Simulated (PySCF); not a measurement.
**1,2,4-trifluorobenzene (F-1) (C6H3F3): NMR shifts and electronic excitations in gas and solvents, part 1 of 2**

Aim: compute the NMR shifts and electronic excitations of 1,2,4-trifluorobenzene (F-1) (C6H3F3) (`Fc1ccc(F)c(F)c1`), and see what a dielectric continuum does where one was used.

Computed with PySCF 2.14.0, with density-fitted response routines of our own, on a single molecule, in the gas phase or a continuum. Atoms count from 0, in the outputs and in this text.

**Experimental background.**

G. Saielli, R. Bini, A. Bagno, Computational 19F NMR. 2. Organic compounds, RSC Adv. 2014, ESI (exp. from Berger-Braun-Kalinowski 1994 and Everett 1995) reports: 19F shift of F5 against CFCl3 (phase not stated) -143.8 ppm; 19F shift of F7 against CFCl3 (phase not stated) -133.8 ppm; 19F shift of F0 against CFCl3 (phase not stated) -116 ppm.

The runs below are set against these values where they give the same quantity.

## Step 1: The molecule as given

12 atoms, charge 0, multiplicity 1; geometry from: GFN2-xTB.

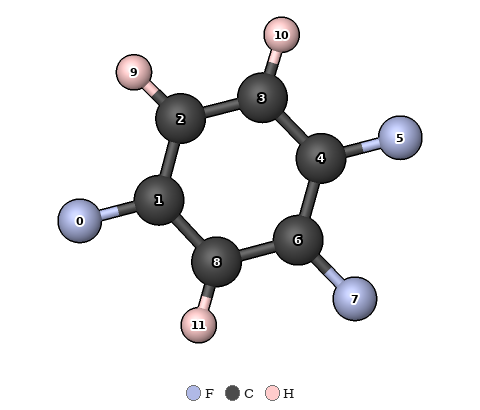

The starting geometry (fluorine light blue, carbon dark grey, hydrogen pink), atoms numbered.

## Step 2: Relaxing the molecule at PBE0-D3(BJ)/def2-SVP

The job: settings as JSON, then the geometry in Å.

```
{"job": {"xc": "PBE0", "basis": "def2-SVP", "d3": "d3bj", "grid": 1, "kind": "geom"}, "charge": 0, "multiplicity": 1}
F     -2.436011    -1.204318     0.014792
C     -1.238041    -0.598710     0.006172
C     -1.179098     0.783446    -0.035260
C      0.059030     1.400422    -0.045469
C      1.211530     0.634568    -0.012972
F      2.408479     1.239917    -0.022738
C      1.132065    -0.753677     0.030285
F      2.247942    -1.493374     0.063752
C     -0.098869    -1.384042     0.039442
H     -2.089279     1.359931    -0.058337
H      0.145763     2.474353    -0.078206
H     -0.162312    -2.459203     0.072515
```

Log:

```text
step   0  E = -529.01421213  max force = 0.015275
step   1  E = -529.01521849  max force = 0.003821
step   2  E = -529.01538459  max force = 0.001721
step   3  E = -529.01537495  max force = 0.002252
step   4  E = -529.01541443  max force = 0.000306
step   5  E = -529.01541927  max force = 0.000556
step   6  E = -529.01542512  max force = 0.000221
optimisation converged
```

Run time: 64 s. Hardware: 1 thread, shared host.

Step by step:

```
step  energy from step 0 (eV)  largest force component (eV/Å)
   0                   0.0000                          0.7855
   1                  -0.0274                          0.1965
   2                  -0.0319                          0.0885
   3                  -0.0316                          0.1158
   4                  -0.0327                          0.0157
   5                  -0.0328                          0.0286
   6                  -0.0330                          0.0114
```

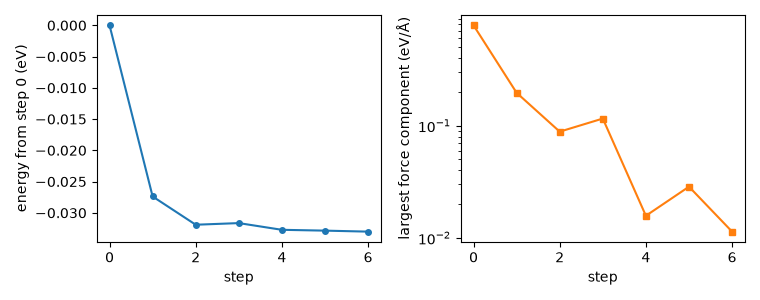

Energy and force, step by step.

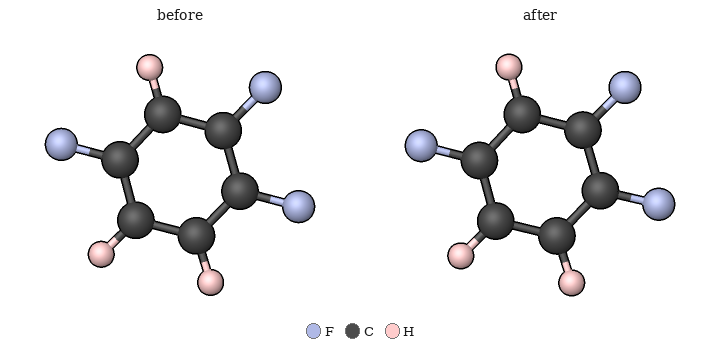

Before and after, at one scale.

Distances of close pairs at the start and the end, largest changes first:

```
  bond  before (Å)  after (Å)  change (Å)
 C6–F7       1.339      1.324      -0.015
 C4–F5       1.341      1.327      -0.014
C3–H10       1.078      1.091      +0.014
 C2–H9       1.078      1.091      +0.013
C8–H11       1.078      1.090      +0.013
 F0–C1       1.342      1.330      -0.013
 C2–C3       1.383      1.394      +0.011
 C1–C8       1.384      1.391      +0.007
```

The final coordinates are the input of the step that follows.

```
                         at the end point                value
  point group (found at 0.08 Å tolerance)                   Cs
rotational constants (GHz, main isotopes)  3.097, 1.279, 0.905
                        dipole moment (D)                 1.28
```

## Step 3: Nuclear shieldings: PBE0/pcSseg-1 in chloroform

The job: settings as JSON, then the geometry in Å.

```
{"job": {"kind": "nmr", "xc": "PBE0", "basis": "pcSseg-1", "solvent": "chloroform", "pop": true}, "charge": 0, "multiplicity": 1}
F     -2.472278    -1.255418    -0.469458
C     -1.293084    -0.653561    -0.344278
C     -1.223715     0.732993    -0.388846
C      0.020462     1.349256    -0.259994
C      1.164794     0.584841    -0.088068
F      2.354548     1.159724     0.037663
C      1.071671    -0.807698    -0.043667
F      2.172676    -1.523471     0.126060
C     -0.157293    -1.438371    -0.172380
H     -2.136044     1.315127    -0.523603
H      0.119817     2.435803    -0.289976
H     -0.224013    -2.526244    -0.138308
```

Method: GIAO PBE0/pcSseg-1 NMR shielding, non-relativistic, IEF-PCM chloroform.

Log:

```text
coarse grid: 11640 points
cycle   1  E = -529.2018766572  dE =  1.710e+00  |g| = 6.882e-01  |ddm| = 3.528e+00
cycle   2  E = -529.1322112861  dE =  6.967e-02  |g| = 9.577e-01  |ddm| = 1.217e+00
cycle   3  E = -529.2801278016  dE = -1.479e-01  |g| = 8.322e-02  |ddm| = 7.478e-01
cycle   4  E = -529.2813317906  dE = -1.204e-03  |g| = 3.590e-02  |ddm| = 7.806e-02
cycle   5  E = -529.2816133356  dE = -2.815e-04  |g| = 9.497e-03  |ddm| = 3.209e-02
cycle   6  E = -529.2816325262  dE = -1.919e-05  |g| = 2.416e-03  |ddm| = 8.319e-03
cycle   7  E = -529.2816337377  dE = -1.211e-06  |g| = 8.409e-04  |ddm| = 2.380e-03
final grid: 118176 points
cycle   8  E = -529.3524184741  dE = -3.731e-05  |g| = 7.678e-03  |ddm| = 3.456e-02
cycle   9  E = -529.3524071492  dE =  1.132e-05  |g| = 1.144e-02  |ddm| = 1.500e-02
cycle  10  E = -529.3524311917  dE = -2.404e-05  |g| = 9.109e-04  |ddm| = 9.214e-03
cycle  11  E = -529.3524313496  dE = -1.579e-07  |g| = 1.334e-04  |ddm| = 8.350e-04
cycle  12  E = -529.3524313522  dE = -2.563e-09  |g| = 6.502e-05  |ddm| = 1.371e-04
cycle  13  E = -529.3524313530  dE = -8.296e-10  |g| = 2.436e-05  |ddm| = 6.827e-05
converged SCF energy = -529.3524313530

GIAO shielding tensors (ppm)
atom      isotropic    diamagn.    paramagn.     s11        s22        s33       span
  0 F      295.077     477.482    -182.405    221.041    293.898    370.291    149.251
  1 C       19.041     253.114    -234.073    -65.370     35.251     87.241    152.611
  2 C       67.960     256.159    -188.200    -12.971     50.766    166.083    179.054
  3 C       60.654     258.129    -197.474    -23.926     38.205    167.683    191.609
  4 C       30.347     251.583    -221.235    -30.844     29.663     92.223    123.067
  5 F      328.765     473.557    -144.792    260.659    294.027    431.610    170.951
  6 C       26.572     252.978    -226.406    -36.458     23.361     92.813    129.271
  7 F      316.390     474.404    -158.014    247.112    280.526    421.532    174.420
  8 C       73.486     258.430    -184.944      9.679     53.764    157.016    147.337
  9 H       24.125      29.213      -5.088     20.462     25.310     26.602      6.140
 10 H       23.790      29.269      -5.479     20.331     24.561     26.477      6.147
 11 H       24.054      28.721      -4.667     20.272     24.901     26.989      6.718
```

Run time: 22 s. Hardware: 1 thread, shared host.

Shifts follow as δ = σ(reference) − σ, with reference shieldings (ppm) from runs at the same level and on the same kind of geometry: 1H TMS 31.25, 13C TMS 185.2, 19F CFCl3 179.6. The references are single molecules in the same continuum, so shifts against H2O, NH3, PH3, H3PO4 or CFCl3 are not on the usual liquid scales and can be off by tens of ppm.

```
atoms                       environment  σ (ppm)  δ (ppm)  measured
   C1  aromatic carbon bearing fluorine     19.0    166.1         –
   C6  aromatic carbon bearing fluorine     26.6    158.6         –
   C4  aromatic carbon bearing fluorine     30.3    154.8         –
   C3                       aromatic CH     60.7    124.5         –
   C2                       aromatic CH     68.0    117.2         –
   C8                       aromatic CH     73.5    111.7         –
  H10        hydrogen on an aromatic CH    23.79     7.46         –
  H11        hydrogen on an aromatic CH    24.05     7.19         –
   H9        hydrogen on an aromatic CH    24.12     7.12         –
   F0                     aryl fluorine    295.1   -115.5    -116.0
   F7                     aryl fluorine    316.4   -136.8    -133.8
   F5                     aryl fluorine    328.8   -149.1    -143.8
```

Sources of the measured values: G. Saielli, R. Bini, A. Bagno, Computational 19F NMR. 2. Organic compounds, RSC Adv. 2014, ESI (exp. from Berger-Braun-Kalinowski 1994 and Everett 1995), against CFCl3.

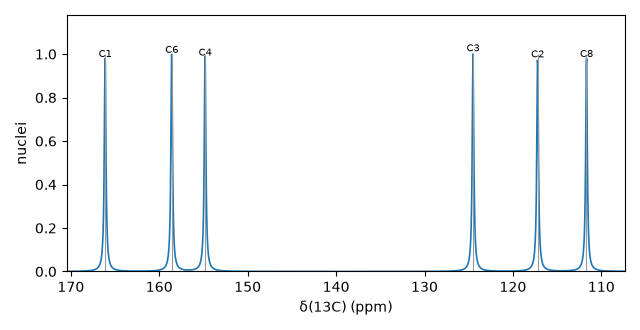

13C lines at the computed shifts, without couplings. Lines are broadened to a width of 0.22 ppm (Lorentzian).

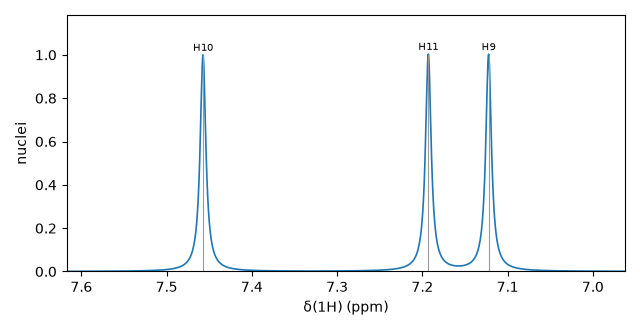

1H lines at the computed shifts, without couplings. Lines are broadened to a width of 0.01 ppm (Lorentzian).

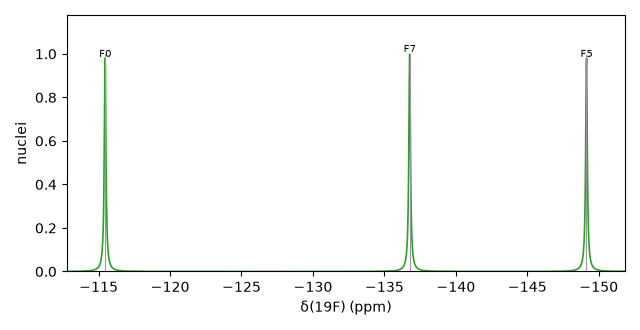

19F lines at the computed shifts, without couplings. Lines are broadened to a width of 0.13 ppm (Lorentzian).

Charges from the same density, by scheme (e):

```
atoms  Mulliken    IAO  Hirshfeld  ESP fit
   F0     -0.28  -0.26      -0.08    -0.19
   C1      0.34   0.29       0.09     0.40
   C2     -0.14  -0.20      -0.07    -0.36
   C3     -0.15  -0.18      -0.05    -0.21
   C4      0.27   0.24       0.06     0.15
   F5     -0.27  -0.26      -0.08    -0.16
   C6      0.28   0.27       0.07     0.32
   F7     -0.26  -0.25      -0.07    -0.17
   C8     -0.21  -0.23      -0.08    -0.48
```

Mulliken charges:

```
atom  value (e)
  F0      -0.28
  C1       0.34
  C2      -0.14
  C3      -0.15
  C4       0.27
  F5      -0.27
  C6       0.28
  F7      -0.26
  C8      -0.21
  H9       0.14
 H10       0.14
 H11       0.15
```

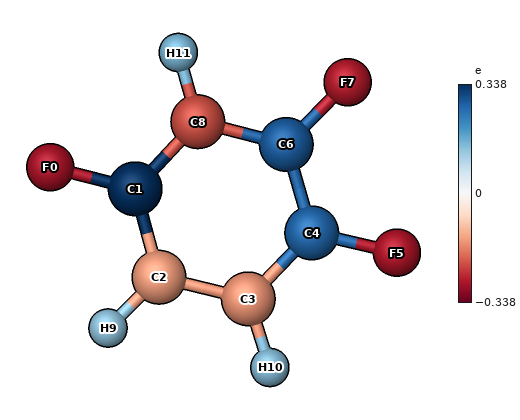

Mulliken charges, as colours on the atoms.

Mayer bond orders: F0–C1 0.88, C1–C2 1.44, C2–C3 1.39, C3–C4 1.44, C4–F5 0.91, C4–C6 1.34, C6–F7 0.91, C6–C8 1.41, C8–C1 1.39.

Ring of atoms C1, C2, C3, C4, C6, C8: NICS(0) -13.2, NICS(1) -11.5, NICS(1)zz -26.5 ppm (means of both faces).

## Step 4: NMR shieldings: PBE0/pcSseg-1 in water

Settings changed since step 3:

```diff
@@ -1,2 +1,2 @@
-{"job": {"kind": "nmr", "xc": "PBE0", "basis": "pcSseg-1", "solvent": "chloroform", "pop": true}, "charge": 0, "multiplicity": 1}
+{"job": {"kind": "nmr", "xc": "PBE0", "basis": "pcSseg-1", "solvent": "water", "pop": false}, "charge": 0, "multiplicity": 1}
 F     -2.472278    -1.255418    -0.469458
```

Method: GIAO PBE0/pcSseg-1 NMR shielding, non-relativistic, IEF-PCM water.

Log:

```text
coarse grid: 11640 points
cycle   1  E = -529.2040484055  dE =  1.708e+00  |g| = 6.850e-01  |ddm| = 3.527e+00
cycle   2  E = -529.1375946394  dE =  6.645e-02  |g| = 9.452e-01  |ddm| = 1.193e+00
cycle   3  E = -529.2817317628  dE = -1.441e-01  |g| = 7.925e-02  |ddm| = 7.252e-01
cycle   4  E = -529.2828012022  dE = -1.069e-03  |g| = 3.435e-02  |ddm| = 7.219e-02
cycle   5  E = -529.2830526963  dE = -2.515e-04  |g| = 8.955e-03  |ddm| = 2.976e-02
cycle   6  E = -529.2830694520  dE = -1.676e-05  |g| = 2.090e-03  |ddm| = 7.397e-03
cycle   7  E = -529.2830703359  dE = -8.839e-07  |g| = 6.715e-04  |ddm| = 1.938e-03
final grid: 118176 points
cycle   8  E = -529.3538472829  dE = -3.790e-05  |g| = 7.460e-03  |ddm| = 3.472e-02
cycle   9  E = -529.3538376432  dE =  9.640e-06  |g| = 1.092e-02  |ddm| = 1.424e-02
cycle  10  E = -529.3538593321  dE = -2.169e-05  |g| = 9.102e-04  |ddm| = 8.643e-03
cycle  11  E = -529.3538594869  dE = -1.548e-07  |g| = 1.220e-04  |ddm| = 8.173e-04
cycle  12  E = -529.3538594892  dE = -2.264e-09  |g| = 4.509e-05  |ddm| = 1.094e-04
cycle  13  E = -529.3538594895  dE = -3.079e-10  |g| = 2.149e-05  |ddm| = 4.758e-05
converged SCF energy = -529.3538594895

GIAO shielding tensors (ppm)
atom      isotropic    diamagn.    paramagn.     s11        s22        s33       span
  0 F      296.353     477.628    -181.275    222.937    295.133    370.990    148.053
  1 C       19.015     253.366    -234.351    -65.653     35.797     86.900    152.553
  2 C       67.476     256.048    -188.572    -13.383     49.427    166.384    179.767
  3 C       60.310     258.001    -197.691    -24.027     36.882    168.074    192.101
  4 C       30.431     251.744    -221.313    -30.814     30.209     91.897    122.711
  5 F      330.456     473.733    -143.277    263.048    295.763    432.556    169.508
  6 C       26.793     253.069    -226.277    -36.126     23.927     92.577    128.703
  7 F      318.316     474.554    -156.238    249.940    282.683    422.324    172.384
  8 C       73.353     258.337    -184.984      9.812     52.859    157.389    147.577
  9 H       24.015      29.099      -5.084     20.321     25.219     26.506      6.185
 10 H       23.675      29.131      -5.456     20.172     24.488     26.366      6.194
 11 H       23.955      28.586      -4.632     20.124     24.860     26.880      6.756
```

It took 20 s on 1 thread, shared host.

This run: δ C1 166.5, C6 158.7, C4 155.1, C3 125.2, H10 7.56, H11 7.28 ppm.

## Step 5: NMR shieldings: WP04/pcSseg-1 in chloroform

Settings changed since step 4:

```diff
@@ -1,2 +1,2 @@
-{"job": {"kind": "nmr", "xc": "PBE0", "basis": "pcSseg-1", "solvent": "water", "pop": false}, "charge": 0, "multiplicity": 1}
+{"job": {"kind": "nmr", "xc": "WP04", "basis": "pcSseg-1", "solvent": "chloroform", "pop": false}, "charge": 0, "multiplicity": 1}
 F     -2.472278    -1.255418    -0.469458
```

Level: GIAO WP04/pcSseg-1 NMR shielding, non-relativistic, IEF-PCM chloroform.

Log:

```text
coarse grid: 11640 points
cycle   1  E = -540.1542882555  dE =  1.570e+00  |g| = 1.145e+00  |ddm| = 3.670e+00
cycle   2  E = -539.8744566521  dE =  2.798e-01  |g| = 1.769e+00  |ddm| = 2.165e+00
cycle   3  E = -540.3359723236  dE = -4.615e-01  |g| = 1.981e-01  |ddm| = 1.475e+00
cycle   4  E = -540.3446037654  dE = -8.631e-03  |g| = 5.186e-02  |ddm| = 1.803e-01
cycle   5  E = -540.3451118534  dE = -5.081e-04  |g| = 2.520e-02  |ddm| = 5.226e-02
cycle   6  E = -540.3452655286  dE = -1.537e-04  |g| = 4.447e-03  |ddm| = 2.161e-02
cycle   7  E = -540.3452692302  dE = -3.702e-06  |g| = 2.415e-03  |ddm| = 5.265e-03
final grid: 118176 points
cycle   8  E = -540.4450521109  dE = -5.288e-05  |g| = 1.125e-02  |ddm| = 4.713e-02
cycle   9  E = -540.4450049955  dE =  4.712e-05  |g| = 1.941e-02  |ddm| = 2.273e-02
cycle  10  E = -540.4450775553  dE = -7.256e-05  |g| = 1.103e-03  |ddm| = 1.537e-02
cycle  11  E = -540.4450778076  dE = -2.523e-07  |g| = 4.350e-04  |ddm| = 1.184e-03
cycle  12  E = -540.4450778484  dE = -4.086e-08  |g| = 1.633e-04  |ddm| = 4.622e-04
cycle  13  E = -540.4450778547  dE = -6.257e-09  |g| = 2.436e-05  |ddm| = 1.350e-04
cycle  14  E = -540.4450778548  dE = -9.152e-11  |g| = 1.295e-05  |ddm| = 2.582e-05
converged SCF energy = -540.4450778548

GIAO shielding tensors (ppm)
atom      isotropic    diamagn.    paramagn.     s11        s22        s33       span
  0 F      296.813     481.183    -184.371    223.372    303.411    363.655    140.284
  1 C        5.227     255.280    -250.053    -77.791     20.252     73.218    151.009
  2 C       53.969     257.142    -203.173    -27.755     35.525    154.135    181.890
  3 C       48.299     259.011    -210.712    -36.480     25.538    155.838    192.318
  4 C       16.013     253.888    -237.875    -44.019     13.419     78.639    122.658
  5 F      323.690     477.800    -154.110    255.785    302.359    412.926    157.141
  6 C       13.104     255.168    -242.064    -48.393      8.156     79.550    127.943
  7 F      314.221     478.447    -164.225    246.035    291.845    404.785    158.750
  8 C       59.988     259.413    -199.425     -4.448     38.082    146.330    150.777
  9 H       24.585      29.610      -5.025     21.031     25.448     27.277      6.245
 10 H       24.324      29.706      -5.382     20.922     24.844     27.208      6.286
 11 H       24.540      29.057      -4.517     20.795     25.112     27.714      6.919
```

Run time: 20 s. Hardware: 1 thread, shared host.

Key values: δ C1 167.9, C6 160.0, C4 157.1, C3 124.8, H10 7.22, H11 7.01 ppm.

## Step 6: Nuclear shieldings: wB97X-D/pcSseg-1 in chloroform

Settings changed since step 5:

```diff
@@ -1,2 +1,2 @@
-{"job": {"kind": "nmr", "xc": "WP04", "basis": "pcSseg-1", "solvent": "chloroform", "pop": false}, "charge": 0, "multiplicity": 1}
+{"job": {"kind": "nmr", "xc": "wB97X-D", "basis": "pcSseg-1", "solvent": "chloroform", "pop": false}, "charge": 0, "multiplicity": 1}
 F     -2.472278    -1.255418    -0.469458
```

Method: GIAO wB97X-D/pcSseg-1 NMR shielding, non-relativistic, IEF-PCM chloroform.

Log:

```text
coarse grid: 11640 points
cycle   1  E = -529.5501855649  dE =  1.996e+00  |g| = 7.789e-01  |ddm| = 3.503e+00
cycle   2  E = -529.5434925982  dE =  6.693e-03  |g| = 8.839e-01  |ddm| = 1.092e+00
cycle   3  E = -529.6594788263  dE = -1.160e-01  |g| = 6.666e-02  |ddm| = 5.872e-01
cycle   4  E = -529.6601960895  dE = -7.173e-04  |g| = 2.692e-02  |ddm| = 5.936e-02
cycle   5  E = -529.6603506268  dE = -1.545e-04  |g| = 8.487e-03  |ddm| = 3.015e-02
cycle   6  E = -529.6603675188  dE = -1.689e-05  |g| = 1.149e-03  |ddm| = 7.914e-03
cycle   7  E = -529.6603681428  dE = -6.240e-07  |g| = 7.496e-04  |ddm| = 2.228e-03
final grid: 118176 points
cycle   8  E = -529.7348534123  dE = -1.404e-04  |g| = 8.432e-03  |ddm| = 7.394e-02
cycle   9  E = -529.7348516109  dE =  1.801e-06  |g| = 9.489e-03  |ddm| = 1.636e-02
cycle  10  E = -529.7348638095  dE = -1.220e-05  |g| = 4.157e-04  |ddm| = 6.041e-03
cycle  11  E = -529.7348638516  dE = -4.204e-08  |g| = 2.371e-04  |ddm| = 9.059e-04
cycle  12  E = -529.7348638641  dE = -1.253e-08  |g| = 4.062e-05  |ddm| = 1.949e-04
cycle  13  E = -529.7348638651  dE = -1.027e-09  |g| = 2.253e-05  |ddm| = 8.241e-05
cycle  14  E = -529.7348638654  dE = -2.956e-10  |g| = 9.625e-06  |ddm| = 4.083e-05
converged SCF energy = -529.7348638654

GIAO shielding tensors (ppm)
atom      isotropic    diamagn.    paramagn.     s11        s22        s33       span
  0 F      302.970     477.663    -174.693    231.256    303.239    374.415    143.159
  1 C       17.724     253.619    -235.895    -69.963     35.846     87.289    157.253
  2 C       66.767     256.662    -189.895    -15.844     49.840    166.305    182.149
  3 C       59.229     258.628    -199.399    -26.964     36.922    167.729    194.693
  4 C       29.353     252.037    -222.683    -34.260     30.077     92.243    126.503
  5 F      335.748     473.776    -138.028    271.051    303.305    432.888    161.836
  6 C       25.339     253.518    -228.179    -40.390     23.703     92.706    133.096
  7 F      323.772     474.658    -150.886    257.027    290.077    424.212    167.185
  8 C       72.325     259.024    -186.699      7.415     52.597    156.965    149.550
  9 H       24.200      29.214      -5.013     20.562     25.354     26.686      6.123
 10 H       23.858      29.279      -5.421     20.427     24.590     26.556      6.129
 11 H       24.122      28.709      -4.587     20.332     24.951     27.083      6.751
```

Run time: 33 s. Hardware: 1 thread, shared host.

Key values: δ C1 167.6, C6 159.9, C4 155.9, C3 126.0, H10 7.50, H11 7.24 ppm.

## Step 7: Excited states and response: PBE0/def2-SVPD

Settings changed since step 6:

```diff
@@ -1,2 +1,2 @@
-{"job": {"kind": "nmr", "xc": "wB97X-D", "basis": "pcSseg-1", "solvent": "chloroform", "pop": false}, "charge": 0, "multiplicity": 1}
+{"job": {"kind": "uv", "xc": "PBE0", "basis": "def2-SVPD", "dynamic": true, "nstates": 6, "ntriplets": 0}, "charge": 0, "multiplicity": 1}
 F     -2.472278    -1.255418    -0.469458
```

With the program's defaults for keys left out, this is: TDDFT PBE0/def2-SVPD, vertical, gas phase, core orbitals frozen in the response.

Log:

```text
coarse grid: 11640 points
cycle   1  E = -528.8921863193  dE =  1.643e+00  |g| = 6.413e-01  |ddm| = 7.692e+00
cycle   2  E = -528.8240556744  dE =  6.813e-02  |g| = 8.996e-01  |ddm| = 1.879e+00
cycle   3  E = -528.9644577569  dE = -1.404e-01  |g| = 9.589e-02  |ddm| = 1.206e+00
cycle   4  E = -528.9662031166  dE = -1.745e-03  |g| = 4.001e-02  |ddm| = 3.113e-01
cycle   5  E = -528.9665874362  dE = -3.843e-04  |g| = 1.160e-02  |ddm| = 1.019e-01
cycle   6  E = -528.9666181043  dE = -3.067e-05  |g| = 4.012e-03  |ddm| = 4.285e-02
cycle   7  E = -528.9666220715  dE = -3.967e-06  |g| = 1.124e-03  |ddm| = 9.235e-03
final grid: 118176 points
cycle   8  E = -529.0381389476  dE = -2.986e-05  |g| = 8.144e-03  |ddm| = 1.872e-01
cycle   9  E = -529.0381215496  dE =  1.740e-05  |g| = 1.274e-02  |ddm| = 3.374e-02
cycle  10  E = -529.0381529694  dE = -3.142e-05  |g| = 8.187e-04  |ddm| = 1.949e-02
cycle  11  E = -529.0381531130  dE = -1.435e-07  |g| = 2.293e-04  |ddm| = 2.125e-03
cycle  12  E = -529.0381531233  dE = -1.034e-08  |g| = 1.194e-04  |ddm| = 8.671e-04
cycle  13  E = -529.0381531271  dE = -3.796e-09  |g| = 2.121e-05  |ddm| = 2.709e-04
cycle  14  E = -529.0381531272  dE = -1.091e-10  |g| = 5.151e-06  |ddm| = 7.648e-05
converged SCF energy = -529.0381531272

Static polarisability (au): isotropic 68.253, principal 41.370 79.821 83.568

Singlet excitations
state   eV       nm        f      main configurations
  1   5.2752    235.0   0.03278   H->L 0.78, H-1->L+1 0.22
  2   6.1807    200.6   0.00062   H->L+1 0.53, H-1->L 0.46
  3   6.7393    184.0   0.00217   H->L+2 0.98
  4   7.0622    175.6   0.54127   H-1->L 0.51, H->L+1 0.45
  5   7.2053    172.1   0.00158   H->L+3 0.99
  6   7.2446    171.1   0.53864   H-1->L+1 0.76, H->L 0.20
```

Wall time 48 s (1 thread, shared host).

The orbitals next to the gap, with their largest atomic shares:

```
orbital      eV                      atoms
 HOMO−3  -10.71  F5 15 %, C4 12 %, C2 11 %
 HOMO−2  -10.55  C2 15 %, C3 15 %, F0 12 %
 HOMO−1   -8.05  C8 26 %, C3 21 %, C2 14 %
   HOMO   -7.39  C4 20 %, C1 17 %, C2 14 %
   LUMO   -1.01  C3 23 %, C8 20 %, C6 14 %
 LUMO+1   -0.44  C1 22 %, C4 18 %, C2 15 %
 LUMO+2    0.69  C6 23 %, C4 21 %, F7 13 %
```

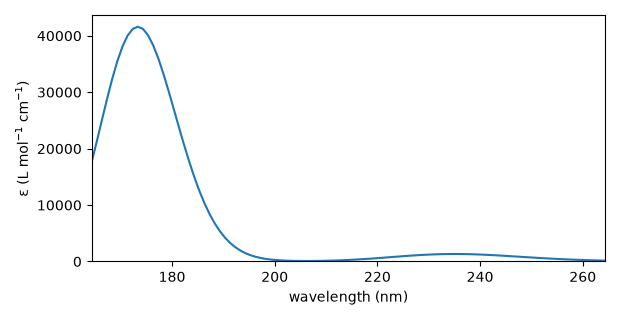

Absorption spectrum: each of the 6 states is a Gaussian band of 0.4 eV half-width at 1/e. Beyond the last state computed it falls off for lack of states.

Ground-state properties from the same run:

```
           property  computed
  dipole moment (D)      1.42
polarisability (Å³)     10.11
 HOMO–LUMO gap (eV)      6.38
      −ε(HOMO) (eV)      7.39
C6 with itself (au)      1962
```

(Continued in part 2 of 2.)
